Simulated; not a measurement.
**C: single-point calculation (part 1 of 2)**

- system: C (slab, 40 atoms in the cell)
- method: DFT PBE+D3(BJ), scalar-relativistic, plane waves, PAW, PAW set soft_1, no spin polarisation

The structure derives from an entry of the Crystallography Open Database. Figures and captions count atoms from 1; the log counts them from 0 in places.

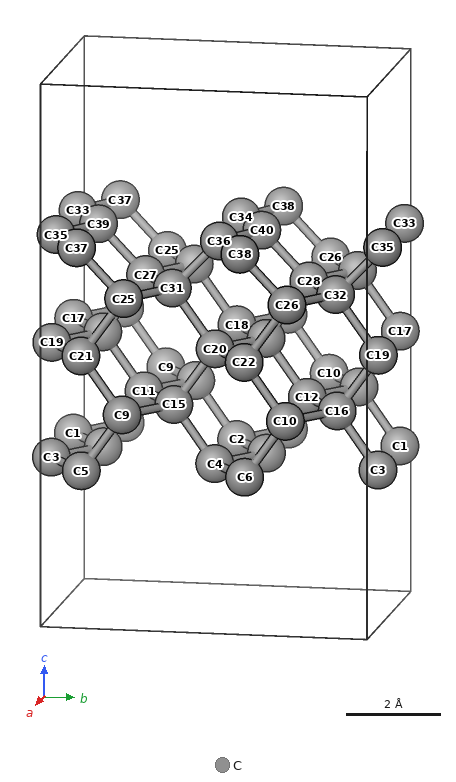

Fig. 1: The structure as given in the input (ball-and-stick view of the cell of the calculation, with the vacuum cut short, seen slightly off an axis; atoms are numbered from 1 in the order of the input).

### Summary

```json
{"quantity": "outcome", "value": "converged"}
{"quantity": "electrons treated", "value": "160"}
{"quantity": "free energy", "value": "−10011.6377 eV"}
{"quantity": "work function, top face", "value": "5.44 eV"}
{"quantity": "work function, bottom face", "value": "6.03 eV"}
{"quantity": "Fermi energy", "value": "−0.618 eV"}
{"quantity": "gap on the k-point mesh", "value": "none (metallic)"}
{"quantity": "work function (upper face)", "value": "5.44 eV"}
{"quantity": "largest force (length of the vector)", "value": "4.381 eV/Å"}
{"quantity": "hardware", "value": "4 threads of Intel Xeon @ 2.50GHz (Skylake/Cascade Lake), 32 GiB of memory available, shared host"}
{"quantity": "wall time", "value": "33 s (CPU time 2.1 min)"}
{"quantity": "peak memory", "value": "2.3 GiB"}
```

### The input
```yaml
crystal:
  lattice:
    - [5.0304222917, 0.0, 0.0]
    - [0.0, 7.1140914293, 0.0]
    - [0.0, 0.0, 23.8251415892]
  atoms:
    - { symbol: C, position: [0.25, 0.0, 0.1678898732] }
    - { symbol: C, position: [0.25, 0.5, 0.1678898732] }
    - { symbol: C, position: [0.75, 0.0, 0.1678898732] }
    - { symbol: C, position: [0.75, 0.5, 0.1678898732] }
    - { symbol: C, position: [0.0, 0.125, 0.1678898732] }
    - { symbol: C, position: [0.0, 0.625, 0.1678898732] }
    - { symbol: C, position: [0.5, 0.125, 0.1678898732] }
    - { symbol: C, position: [0.5, 0.625, 0.1678898732] }
    - { symbol: C, position: [0.0, 0.25, 0.2206746833] }
    - { symbol: C, position: [0.0, 0.75, 0.2206746833] }
    - { symbol: C, position: [0.5, 0.25, 0.2206746833] }
    - { symbol: C, position: [0.5, 0.75, 0.2206746833] }
    - { symbol: C, position: [0.25, 0.375, 0.2206746833] }
    - { symbol: C, position: [0.25, 0.875, 0.2206746833] }
    - { symbol: C, position: [0.75, 0.375, 0.2206746833] }
    - { symbol: C, position: [0.75, 0.875, 0.2206746833] }
    - { symbol: C, position: [0.25, 0.0011909171, 0.2733210082] }
    - { symbol: C, position: [0.25, 0.5011909171, 0.2733210082] }
    - { symbol: C, position: [0.75, 0.0011909171, 0.2733210082] }
    - { symbol: C, position: [0.75, 0.5011909171, 0.2733210082] }
    - { symbol: C, position: [0.0, 0.1238090829, 0.2733210082] }
    - { symbol: C, position: [0.0, 0.6238090829, 0.2733210082] }
    - { symbol: C, position: [0.5, 0.1238090829, 0.2733210082] }
    - { symbol: C, position: [0.5, 0.6238090829, 0.2733210082] }
    - { symbol: C, position: [0.0, 0.2547373826, 0.3275705906] }
    - { symbol: C, position: [0.0, 0.7547373826, 0.3275705906] }
    - { symbol: C, position: [0.5, 0.2547373826, 0.3275705906] }
    - { symbol: C, position: [0.5, 0.7547373826, 0.3275705906] }
    - { symbol: C, position: [0.25, 0.3702626174, 0.3275705906] }
    - { symbol: C, position: [0.25, 0.8702626174, 0.3275705906] }
    - { symbol: C, position: [0.75, 0.3702626174, 0.3275705906] }
    - { symbol: C, position: [0.75, 0.8702626174, 0.3275705906] }
    - { symbol: C, position: [0.25, 0.0143353733, 0.372511599] }
    - { symbol: C, position: [0.25, 0.5143353733, 0.372511599] }
    - { symbol: C, position: [0.75, 0.0143353733, 0.372511599] }
    - { symbol: C, position: [0.75, 0.5143353733, 0.372511599] }
    - { symbol: C, position: [0.0, 0.1106646267, 0.372511599] }
    - { symbol: C, position: [0.0, 0.6106646267, 0.372511599] }
    - { symbol: C, position: [0.5, 0.1106646267, 0.372511599] }
    - { symbol: C, position: [0.5, 0.6106646267, 0.372511599] }
basis:
  ecutwfc: 420
kpoints:
  mp_grid: { grid: [5, 4, 1] }
hamiltonian:
  xc: pbe
  pseudopotentials: { kind: paw, paw: { folder: soft_1 } }
  dispersion: d3bj
scf:
  occupations: { method: gaussian, width: 0.05 }
output:
  forces: true
  eigenvalues: true
efield:
  axis: 3
  dipole_correction: true
  ramp_width: 0.04
```

Launched with:
```bash
dft run input.yaml --threads 4 --pin off --max-ram 12288MiB --backend cpu --events-out ev --progress --plain --runs-dir out
```

### The program's output
```
Engine: dft, x86_64-unknown-linux-gnu
Pseudopotentials: kind: paw
Pseudopotential: C, paw, valence charge 4, recommended cutoff 420 eV (normal), [file]
Functional definition: PBE
  parameter kappa = 0.804
  parameter beta = 0.06672455060314922
  exchange = pbe_x(kappa = kappa, mu = beta*pi^2/3)
  correlation = pbe_c(beta = beta)
Crystal: 40 atoms, lattice volume = 852.628 Å³
Basis set: ecut = 420 eV, 16745 PW (Γ), exchange–correlation on 72×96×320 points (8 copies of the dense FFT grid, shifted against one another)
Bands: 120, of which v1, the nominal top of the filled ones, is band 80 counted from 1 (79 counted from 0)
Symmetry: 16 space group operations
Space group: Pma2 (ITA 28), of the structure as read, at distance tolerance 9.5e-5 Å
k-points: 9 of 20
Non-local potential: C, projectors of the file, l = 0: 2, l = 1: 2, l = 2: 1
PAW form: soft (Blöchl's): semilocal exchange-correlation on the pseudo side does not see the compensation charge
PAW one-centre angular grid: C, 110 points (default); XC on 64 Gauss nodes
Initial density: superposition of atomic densities (neutral atoms: chi_scale 0, normalization atom)
Initial wavefunctions: pseudopotential atomic-orbital guess
Functional: x = pbe(κ = 0.804, μ = 0.2195149727645171), c = pbe(β = 0.06672455060314922)
SCF iter   1: F=—  HF=-10024.310622 eV  |F-HF|=—  |Δ(HF+E_count)|=         —  Δρ=7.14e-2  dr2=3.73e1  ethr=3.10e-3  p=0.000 e·Å  D=9.12e-8 V/Å  ΔV_dip=-0.00 eV  dr2_dipole=5.00e-1  V_vac-E_F(+/−)=8.38/8.38 eV  ⟨swp⟩=7.7  Hψ=6320  notcnv=0  defer=180
efield: sawtooth ramp at fractional position 0.7502 (placed from the atoms, in the widest stretch of the axis that holds none; the zero of the levels goes with the place), width 0.0400; the density the first Hamiltonian is built on has a dipole p = 0.000 e·Å; the dipole correction subtracts the counter field D = 9.12e-8 V/Å, which shifts the + side's vacuum level by -0.00 eV against the − side's; the planar-averaged density in the ramp window peaks in size at 1.4e-7 e/Å³
preconditioner: auto → LDOS  [insulator: Δε(μ)=0.059 eV  Ē_g=15.828 eV  σ=0.050 eV  W_gap=0.59  n_scr=132 (ndim 8)  ℏωp=16.1 eV  f_vac=0.645  D(μ)=7.45/eV (n_scr^D=24)  ε∞_Penn≈2.0  β→1.0]
SCF iter   2: F=—  HF=-10014.637910 eV  |F-HF|=—  |Δ(HF+E_count)|=    9.67e0  Δρ=3.14e-2  dr2=2.97e1  ethr=3.10e-3  p=0.582 e·Å  D=1.23e-1 V/Å  ΔV_dip=-2.94 eV  dr2_dipole=4.13e0  V_vac-E_F(+/−)=3.32/6.26 eV  ⟨swp⟩=5.1  Hψ=2828  notcnv=0  defer=291
SCF iter   3: F=—  HF=-10011.651211 eV  |F-HF|=—  |Δ(HF+E_count)|=    2.99e0  Δρ=5.64e-3  dr2=3.30e-1  ethr=3.10e-3  p=0.225 e·Å  D=4.77e-2 V/Å  ΔV_dip=-1.14 eV  dr2_dipole=6.55e-3  V_vac-E_F(+/−)=5.43/6.57 eV  ⟨swp⟩=3.6  Hψ=2132  notcnv=0  defer=291
SCF iter   4: F=—  HF=-10011.644919 eV  |F-HF|=—  |Δ(HF+E_count)|=   6.29e-3  Δρ=1.76e-3  dr2=4.74e-2  ethr=2.06e-4  p=0.183 e·Å  D=3.88e-2 V/Å  ΔV_dip=-0.92 eV  dr2_dipole=4.54e-3  V_vac-E_F(+/−)=5.36/6.29 eV  ⟨swp⟩=3.6  Hψ=2032  notcnv=0  defer=291
SCF iter   5: F=—  HF=-10011.637549 eV  |F-HF|=—  |Δ(HF+E_count)|=   7.37e-3  Δρ=7.20e-4  dr2=8.88e-3  ethr=2.97e-5  p=0.145 e·Å  D=3.07e-2 V/Å  ΔV_dip=-0.73 eV  dr2_dipole=3.59e-5  V_vac-E_F(+/−)=5.44/6.17 eV  ⟨swp⟩=2.3  Hψ=1623  notcnv=0  defer=291
SCF iter   6: F=—  HF=-10011.637284 eV  |F-HF|=—  |Δ(HF+E_count)|=   2.65e-4  Δρ=2.72e-4  dr2=1.70e-3  ethr=5.55e-6  p=0.125 e·Å  D=2.66e-2 V/Å  ΔV_dip=-0.63 eV  dr2_dipole=1.63e-4  V_vac-E_F(+/−)=5.44/6.07 eV  ⟨swp⟩=2.8  Hψ=1609  notcnv=0  defer=291
SCF iter   7: F=—  HF=-10011.637299 eV  |F-HF|=—  |Δ(HF+E_count)|=   1.49e-5  Δρ=1.54e-4  dr2=8.00e-4  ethr=1.06e-6  p=0.119 e·Å  D=2.52e-2 V/Å  ΔV_dip=-0.60 eV  dr2_dipole=1.29e-4  V_vac-E_F(+/−)=5.44/6.04 eV  ⟨swp⟩=2.0  Hψ=1391  notcnv=0  defer=291
SCF iter   8: F=—  HF=-10011.637223 eV  |F-HF|=—  |Δ(HF+E_count)|=   7.61e-5  Δρ=4.55e-5  dr2=9.75e-5  ethr=5.00e-7  p=0.117 e·Å  D=2.49e-2 V/Å  ΔV_dip=-0.59 eV  dr2_dipole=2.35e-5  V_vac-E_F(+/−)=5.44/6.03 eV  ⟨swp⟩=2.0  Hψ=1236  notcnv=0  defer=291
SCF iter   9: F=—  HF=-10011.637727 eV  |F-HF|=—  |Δ(HF+E_count)|=   5.04e-4  Δρ=1.15e-5  dr2=6.30e-6  ethr=6.09e-8  p=0.117 e·Å  D=2.48e-2 V/Å  ΔV_dip=-0.59 eV  dr2_dipole=1.70e-6  V_vac-E_F(+/−)=5.44/6.03 eV  ⟨swp⟩=1.9  Hψ=1512  notcnv=0  defer=291
SCF iter  10: F=-10011.637731 eV  HF=-10011.637730 eV  |F-HF|=5.20e-7  |Δ(HF+E_count)|=   3.02e-6  Δρ=2.55e-6  dr2=7.32e-8  ethr=6.25e-11  p=0.117 e·Å  D=2.48e-2 V/Å  ΔV_dip=-0.59 eV  dr2_dipole=6.37e-9  V_vac-E_F(+/−)=5.44/6.03 eV  ⟨swp⟩=47.8  Hψ=14458  notcnv=0
the search or the solves at the SCF's close seem to have found levels that the self-consistency loop had missed (the run counts 1). By its estimate they hold under 1e-12 electrons; where the run keeps them, the occupations were computed again with them
SCF 1 converged in 10 iterations: F = -10011.637731 eV  dr2 = 7.32e-8
  greatest PAW one-centre occupation: 0.665 electrons in one spin orbital (limit 2), on the C atom at site 39 (counted from 0), in its partial waves of l = 0
```

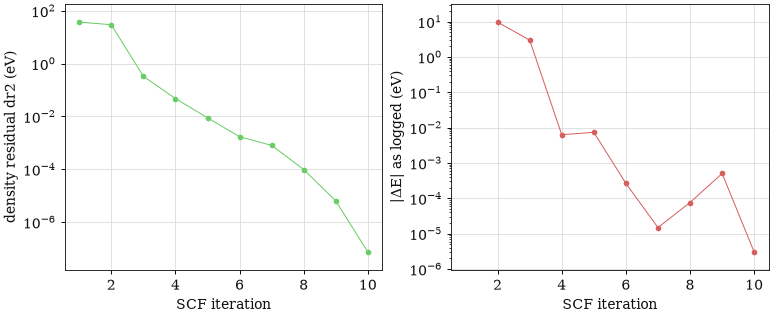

Fig. 2: Convergence of the self-consistent field: density residual dr2 and size of the energy change against the SCF iteration. The residual falls at every step.

```
SCF converged after 10 iterations
Free energy (F): -10011.637731 eV
Harris-Foulkes:  -10011.637730 eV  (|F-HF|=5.20e-7)
Internal energy: -10011.627598 eV  (E = F + TS)
E sigma→0 (E₀):  -10011.632664 eV
Entropy (-TS):   -0.010133 eV (-0.253 meV/atom)
Fermi energy:    -0.618153 eV
Dipole field:    D = 0.024779 V/Å  (p = 0.116759 e·Å, saw-weighted, corrected)
Work function:   Φ+ = 5.4404 eV   Φ− = 6.0308 eV
Levels:          The Fermi level and band energies are counted from a zero that moves with the ramp; work functions are not
--- Per-component energies (eV) ---
  E_band       = -1508.914751
  E_kinetic    = 3541.281678
  E_local      = -143446.259295  (includes V_loc(G=0)·N_el)
  E_nonlocal   = 927.509892
  E_hartree    = 70048.028095
  E_xc         = -1883.725689
  E_vxc        = -2323.129523  (∫ρ·V_xc dr)
  E_paw        = -3995.768999  (= ΣΔE_a)
  E_vpaw       = -304.180041  (= ΣTr[D̂ρ^β])
  E_aug_tail   = 0.000801  (compensation charges beyond the density's cutoff)
  E_efield     = 0.001447  (sawtooth field / dipole correction)
  E_vefield    = -0.204240  (∫n·V_field dr)
  E_ewald      = 64803.285509
  E_disp       = -5.981037  (pairwise vdW)
  E_smearing   = -0.010133  (= −TS)
  E_closure    = 0.000000  (closes the sum)
  Σ components = -10011.637731   (vs F -10011.637731, Δ=0.00e0)
```
